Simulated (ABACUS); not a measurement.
# Run report: Sn, band-structure run

- system: Sn (Immm, 1 atom in the cell)
- method: Kohn-Sham DFT of a periodic cell, r2SCAN, SG15 ONCV 1.2 PBE, no spin polarisation (ABACUS 3.10.1)

The structure derives from a Materials Project entry. It belongs to a series of runs on one base structure; here: bands on the converged density.

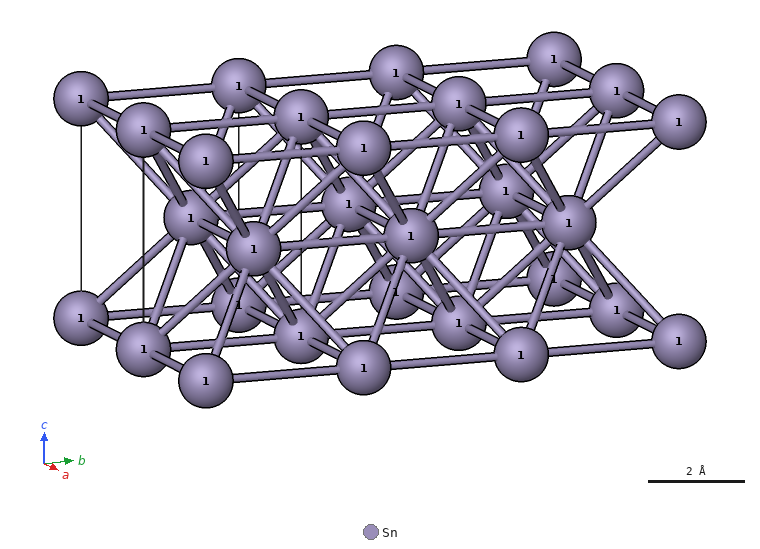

*The structure (ball-and-stick view of the cell 2 times as large as that of the calculation, set on its symmetry axes, repeated 2 × 3 × 1, seen slightly off an axis; atoms are numbered from 1 in the order of the input). An atom can appear more than once, as a periodic image.*

Near neighbours in the periodic cell (some may lie outside the picture): Sn has 12 Sn at 3.41 to 3.55 Å.

Input
```
INPUT_PARAMETERS
suffix              Sn
calculation         nscf
basis_type          lcao
pseudo_dir          ./
orbital_dir         ./
symmetry            -1
dft_functional      MGGA_X_R2SCAN+MGGA_C_R2SCAN
ecutwfc             100.0
pseudo_rcut         7
nspin               1
nbands              17
ks_solver           genelpa
smearing_method     fd
smearing_sigma      0.00367493
scf_thr             1e-07
scf_nmax            100
mixing_type         broyden
mixing_beta         0.7
mixing_tau          1
init_chg            file
out_band            1
```

File STRU
```
ATOMIC_SPECIES
Sn 118.7100 Sn_ONCV_PBE-1.2.upf

NUMERICAL_ORBITAL
Sn_confined-atom_8au_2s2p2d.orb

LATTICE_CONSTANT
1.8897261246

LATTICE_VECTORS
-1.7265390000 1.7755470000 2.3383420000
1.7265390000 -1.7755470000 2.3383420000
1.7265390000 1.7755470000 -2.3383420000

ATOMIC_POSITIONS
Direct

Sn
0.0
1
0.0000000000 0.0000000000 0.0000000000 1 1 1
```

File KPT
```
K_POINTS
16
Line
0.00000000 0.00000000 0.00000000 10 // G
-0.38629400 0.38629400 0.38629400 10 // X
-0.28043525 0.28043525 0.49215275 10 // L
0.00000000 0.00000000 0.50000000 10 // T
0.25000000 0.25000000 0.25000000 10 // W
0.00000000 0.50000000 0.00000000 10 // R
0.38629400 0.61370600 -0.38629400 10 // X1
0.50000000 0.50000000 -0.50000000 10 // Z
0.00000000 0.00000000 0.00000000 10 // G
0.39414125 -0.39414125 0.39414125 10 // Y
0.50000000 0.00000000 0.00000000 10 // S
0.25000000 0.25000000 0.25000000 1 // W
0.28043525 -0.28043525 0.50784725 10 // L1
0.39414125 -0.39414125 0.39414125 1 // Y
0.60585875 0.39414125 -0.39414125 10 // Y1
0.50000000 0.50000000 -0.50000000 1 // Z
```

Launched with:
```bash
OMP_NUM_THREADS=1 mpirun -np 4 abacus > log
```

Log
```
ABACUS v3.10.1

               Atomic-orbital Based Ab-initio Computation at UStc

 ------------------------------------------------------------------------------------

 READING GENERAL INFORMATION
                           global_out_dir = OUT.Sn/
                           global_in_card = INPUT
                               pseudo_dir = ./
                              orbital_dir = ./
                                    DSIZE = 4
                                    GSIZE = 1

 READING UNITCELL INFORMATION
                                    ntype = 1
                  lattice constant (Bohr) = 1.88973
              lattice constant (Angstrom) = 1

 READING ATOM TYPE 1
                               atom label = Sn
                      L=0, number of zeta = 2
                      L=1, number of zeta = 2
                      L=2, number of zeta = 2
             number of atom for this type = 1

                        TOTAL ATOM NUMBER = 1
DIRECT COORDINATES
    atom                   x                   y                   z     mag                  vx                  vy                  vz
taud_Sn1            0.0000000000        0.0000000000        0.0000000000  0.0000        0.0000000000        0.0000000000        0.0000000000

                          Volume (Bohr^3) = 193.497
                             Volume (A^3) = 28.6732

 Lattice vectors: (Cartesian coordinate: in unit of a_0)
             -1.72654            +1.77555            +2.33834
             +1.72654            -1.77555            +2.33834
             +1.72654            +1.77555            -2.33834
 Reciprocal vectors: (Cartesian coordinate: in unit of 2 pi/a_0)
                   +0           +0.281603           +0.213827
            +0.289597                  +0           +0.213827
            +0.289597           +0.281603                  +0
 The esolver type has been set to : ksdft_lcao

                PAO radial cut off (Bohr) = 7

 Read in pseudopotential file is Sn_ONCV_PBE-1.2.upf
                     pseudopotential type = NC
          exchange-correlation functional = PBE
                 nonlocal core correction = 0
                        valence electrons = 14
                                     lmax = 2
                           number of zeta = 0
                     number of projectors = 6
                           L of projector = 0
                           L of projector = 0
                           L of projector = 1
                           L of projector = 1
                           L of projector = 2
                           L of projector = 2
 XC functional updated to : MGGA_X_R2SCAN+MGGA_C_R2SCAN
          exchange-correlation functional = MGGA_X_R2SCAN+MGGA_C_R2SCAN
     initial pseudo atomic orbital number = 0

 SETUP THE ELECTRONS NUMBER
            electron number of element Sn = 14
      total electron number of element Sn = 14
            AUTOSET number of electrons:  = 14
                           occupied bands = 7
                                   NLOCAL = 18
                                   NBANDS = 17
                                   NBANDS = 17
                                   NLOCAL = 18

%%%%%%%%%%%%%%%%%%%%%%%%%%%%%%%%%%%%%%%%%%%%%%%%%%%%%%%%%%%%%%%%%%%%%%%%%%%%%%%%%%%%%%%%%%%%%%%%%%%%%%%%%%
 Warning: the number of valence electrons in pseudopotential > 4 for Sn: [Kr] 4d10 5s2 5p2
 Pseudopotentials with additional electrons can yield (more) accurate outcomes, but may be less efficient.
 If you're confident that your chosen pseudopotential is appropriate, you can safely ignore this warning.
%%%%%%%%%%%%%%%%%%%%%%%%%%%%%%%%%%%%%%%%%%%%%%%%%%%%%%%%%%%%%%%%%%%%%%%%%%%%%%%%%%%%%%%%%%%%%%%%%%%%%%%%%%

 SETUP THE PLANE WAVE BASIS
 energy cutoff for charge/potential (unit:Ry) = 400
            fft grid for charge/potential = [ 45, 45, 45 ]
                        fft grid division = [ 3, 3, 3 ]
        big fft grid for charge/potential = [ 15, 15, 15 ]
                                     nbxx = 900
                                     nrxx = 24300

 SETUP PLANE WAVES FOR CHARGE/POTENTIAL
                    number of plane waves = 26185
                         number of sticks = 1317

 PARALLEL PW FOR CHARGE/POTENTIAL
     PROC   COLUMNS(POT)             PW
        1            329           6546
        2            329           6546
        3            329           6546
        4            330           6547
 --------------- sum -------------------
        4           1317          26185
                            number of |g| = 3155
                                  max |g| = 36.1814
                                  min |g| = 0.125022

----------- Double Check Mixing Parameters Begin ------------
mixing_type: broyden
mixing_beta: 0.7
mixing_gg0: 1
mixing_gg0_min: 0.1
mixing_ndim: 8
----------- Double Check Mixing Parameters End ------------

 SETUP K-POINTS
                                    nspin = 1
                                   nkstot = 133
K-POINTS DIRECT COORDINATES
 KPOINTS    DIRECT_X    DIRECT_Y    DIRECT_Z  WEIGHT
       1  0.00000000  0.00000000  0.00000000  1.0000
       2 -0.03862940  0.03862940  0.03862940  1.0000
       3 -0.07725880  0.07725880  0.07725880  1.0000
       4 -0.11588820  0.11588820  0.11588820  1.0000
       5 -0.15451760  0.15451760  0.15451760  1.0000
       6 -0.19314700  0.19314700  0.19314700  1.0000
       7 -0.23177640  0.23177640  0.23177640  1.0000
       8 -0.27040580  0.27040580  0.27040580  1.0000
       9 -0.30903520  0.30903520  0.30903520  1.0000
      10 -0.34766460  0.34766460  0.34766460  1.0000
      11 -0.38629400  0.38629400  0.38629400  1.0000
      12 -0.37570813  0.37570813  0.39687988  1.0000
      13 -0.36512225  0.36512225  0.40746575  1.0000
      14 -0.35453638  0.35453638  0.41805163  1.0000
      15 -0.34395050  0.34395050  0.42863750  1.0000
      16 -0.33336463  0.33336463  0.43922338  1.0000
      17 -0.32277875  0.32277875  0.44980925  1.0000
      18 -0.31219288  0.31219288  0.46039513  1.0000
      19 -0.30160700  0.30160700  0.47098100  1.0000
      20 -0.29102113  0.29102113  0.48156688  1.0000
      21 -0.28043525  0.28043525  0.49215275  1.0000
      22 -0.25239173  0.25239173  0.49293748  1.0000
      23 -0.22434820  0.22434820  0.49372220  1.0000
      24 -0.19630468  0.19630468  0.49450693  1.0000
      25 -0.16826115  0.16826115  0.49529165  1.0000
      26 -0.14021763  0.14021763  0.49607638  1.0000
      27 -0.11217410  0.11217410  0.49686110  1.0000
      28 -0.08413058  0.08413058  0.49764582  1.0000
      29 -0.05608705  0.05608705  0.49843055  1.0000
      30 -0.02804353  0.02804353  0.49921528  1.0000
[... 103 further k points ...]

           k-point number in this process = 133
       minimum distributed K point number = 133

[... K-POINTS CARTESIAN COORDINATES: 133 rows ...]

[... K-POINTS DIRECT COORDINATES: 133 rows ...]

 SETUP PLANE WAVES FOR WAVE FUNCTIONS
     energy cutoff for wavefunc (unit:Ry) = 100
              fft grid for wave functions = [ 45, 45, 45 ]
                    number of plane waves = 4063
                         number of sticks = 383

 PARALLEL PW FOR WAVE FUNCTIONS
     PROC   COLUMNS(POT)             PW
        1             96           1016
        2             96           1015
        3             96           1016
        4             95           1016
 --------------- sum -------------------
        4            383           4063

 SET NONLOCAL PSEUDOPOTENTIAL PROJECTORS
 max number of nonlocal projetors among all species is 6

 -------------------------------------------
 NONSELF-CONSISTENT
 -------------------------------------------

 SETUP SEARCHING RADIUS FOR PROGRAM TO SEARCH ADJACENT ATOMS
                  longest orb rcut (Bohr) = 8
   longest nonlocal projector rcut (Bohr) = 3.44
                     search radius (Bohr) = 22.9
              searching radius is (Bohr)) = 22.9
         searching radius unit is (Bohr)) = 1.89
                         PeriodicBoundary = 1
                        Radius(unit:lat0) = 12.1
                                   glayer = [ 6, 6, 6 ]
                             glayer_minus = [ 5, 5, 5 ]

Find the coordinate range of the input atom(unit:lat0).
                                  min_tau = [ -25.9, -26.6, -35.1 ]
                                  max_tau = [ 25.9, 26.6, 35.1 ]
                                BoxNumber = [ 11, 11, 11 ]

 SETUP EXTENDED REAL SPACE GRID FOR GRID INTEGRATION
                          real space grid = [ 45, 45, 45 ]
                 big cell numbers in grid = [ 15, 15, 15 ]
             meshcell numbers in big cell = [ 3, 3, 3 ]
                        extended fft grid = [ 23, 23, 26 ]
                dimension of extened grid = [ 62, 62, 68 ]
                            UnitCellTotal = 125
              Atom number in sub-FFT-grid = 1
    Local orbitals number in sub-FFT-grid = 18
                                ParaV.nnr = 16119
                                 init_chg = file
 try to read charge from file
 Read in the charge density: OUT.Sn//Sn-CHARGE-DENSITY.restart
 try to read kinetic energy density from file
 Read in the kinetic energy density: OUT.Sn//Sn-TAU-DENSITY.restart

 LCAO ALGORITHM --------------- ION=   1  ELEC=   1--------------------------------
[... levels at 133 k points of this process ...]

 Density error is 0.00000000000
----------------------------------------------------------
     Energy           Rydberg                 eV
----------------------------------------------------------
 E_KohnSham     -119.8265492155      -1630.3238410078
 E_KS(sigma->0) -119.8260702383      -1630.3173241893
 E_Harris       -119.8265492155      -1630.3238410078
 E_band         -4.8784898912        -66.3752601560
 E_one_elec     -30.3984371528       -413.5919555733
 E_Hartree      22.3856608418        304.5725409437
 E_xc           -13.9479931008       -189.7721818359
 E_Ewald        -97.8648218493       -1331.5192109055
 E_entropy(-TS) -0.0009579543        -0.0130336368
 E_descf        0.0000000000         0.0000000000
 E_exx          0.0000000000         0.0000000000
 E_Fermi        0.7816606707         10.6350390240
----------------------------------------------------------

 charge density convergence is achieved
 final etot is -1630.3238410 eV
 EFERMI = 10.635039024 eV

 STATE ENERGY(eV) AND OCCUPATIONS    NSPIN == 1
 1/133 kpoint (Cartesian) = 0.0000 0.0000 0.0000 (813 pws)
       1       -9.61936      0.0150376
       2       -9.60622      0.0150376
       3       -9.57830      0.0150376
       4       -9.54391      0.0150376
       5       -9.50440      0.0150376
       6       0.382241      0.0150376
       7        19.1962    6.54226e-77
       8        19.3982    1.15233e-78
       9        19.7338    1.40127e-81
      10        23.9020        0.00000
      11        24.5196        0.00000
      12        24.6132        0.00000
      13        26.3067        0.00000
      14        29.6254        0.00000
      15        31.4552        0.00000
      16        51.6916        0.00000
      17        59.9574        0.00000

 2/133 kpoint (Cartesian) = 0.022374 0.0000 0.0000 (817 pws)
       1       -9.61621      0.0150376
       2       -9.60636      0.0150376
       3       -9.57308      0.0150376
       4       -9.54495      0.0150376
       5       -9.50473      0.0150376
       6       0.463410      0.0150376
       7        19.0301    1.81487e-75
       8        19.0461    1.31665e-75
       9        19.1752    9.96271e-77
      10        23.9766        0.00000
      11        24.6335        0.00000
      12        24.7640        0.00000
      13        26.8739        0.00000
      14        28.9776        0.00000
      15        31.0845        0.00000
      16        56.4121        0.00000
      17        60.5511        0.00000

 3/133 kpoint (Cartesian) = 0.044748 0.0000 0.0000 (816 pws)
       1       -9.60698      0.0150376
       2       -9.60630      0.0150376
       3       -9.56036      0.0150376
       4       -9.54762      0.0150376
       5       -9.50451      0.0150376
       6       0.707048      0.0150376
       7        17.6051    4.32105e-63
       8        18.0513    5.75385e-67
       9        19.0812    6.52489e-76
      10        24.2031        0.00000
      11        24.7320        0.00000
      12        25.0813        0.00000
      13        27.6493        0.00000
      14        27.8802        0.00000
      15        30.6952        0.00000
      16        62.3309        0.00000
      17        64.1583        0.00000

 4/133 kpoint (Cartesian) = 0.067122 0.0000 0.0000 (815 pws)
       1       -9.60480      0.0150376
       2       -9.59231      0.0150376
       3       -9.55065      0.0150376
       4       -9.54936      0.0150376
       5       -9.49931      0.0150376
       6        1.11315      0.0150376
       7        16.0267    2.21887e-49
       8        16.7393    1.43260e-55
       9        18.8411    7.95023e-74
      10        24.5901        0.00000
      11        24.9117        0.00000
      12        25.1766        0.00000
      13        26.3481        0.00000
      14        27.5195        0.00000
      15        32.2416        0.00000
      16        57.0080        0.00000
      17        65.3117        0.00000

 5/133 kpoint (Cartesian) = 0.089496 0.0000 0.0000 (816 pws)
       1       -9.60013      0.0150376
       2       -9.57319      0.0150376
       3       -9.55233      0.0150376
       4       -9.54898      0.0150376
       5       -9.48680      0.0150376
       6        1.68046      0.0150376
       7        14.5256    2.42009e-36
       8        15.3402    2.03656e-43
       9        18.3763    8.65736e-70
      10        24.4290        0.00000
      11        25.1524        0.00000
      12        25.1607        0.00000
      13        25.4578        0.00000
      14        27.3122        0.00000
      15        34.9732        0.00000
      16        50.3847        0.00000
      17        68.0078        0.00000

 6/133 kpoint (Cartesian) = 0.11187 0.0000 0.0000 (814 pws)
       1       -9.59058      0.0150376
       2       -9.55693      0.0150376
       3       -9.55091      0.0150376
       4       -9.55089      0.0150376
       5       -9.47594      0.0150376
       6        2.40468      0.0150376
       7        13.1768    1.25868e-24
       8        13.9951    9.82731e-32
       9        17.6672    1.24983e-63
      10        23.0481        0.00000
      11        25.2298        0.00000
      12        25.5884        0.00000
      13        25.9129        0.00000
      14        27.8066        0.00000
      15        38.0253        0.00000
      16        48.1000        0.00000
      17        63.5215        0.00000

[... levels at 127 further k points ...]

 --------------------------------------------
 !FINAL_ETOT_IS -1630.323841007771 eV
 --------------------------------------------

 Output bands in file: OUT.Sn/BANDS_1.dat
```

Results in brief

```csv
quantity,value
outcome,converged
space group (tolerance 0.01 Å),Immm (71)
electrons treated,14
hardware,"4 threads of AMD EPYC 7571, 64 GiB of memory available, shared host"
wall time,2.6 s (CPU time 9.5 s)
peak memory,0.4 GiB
```

Points of doubt noted for this run: home made orbitals.
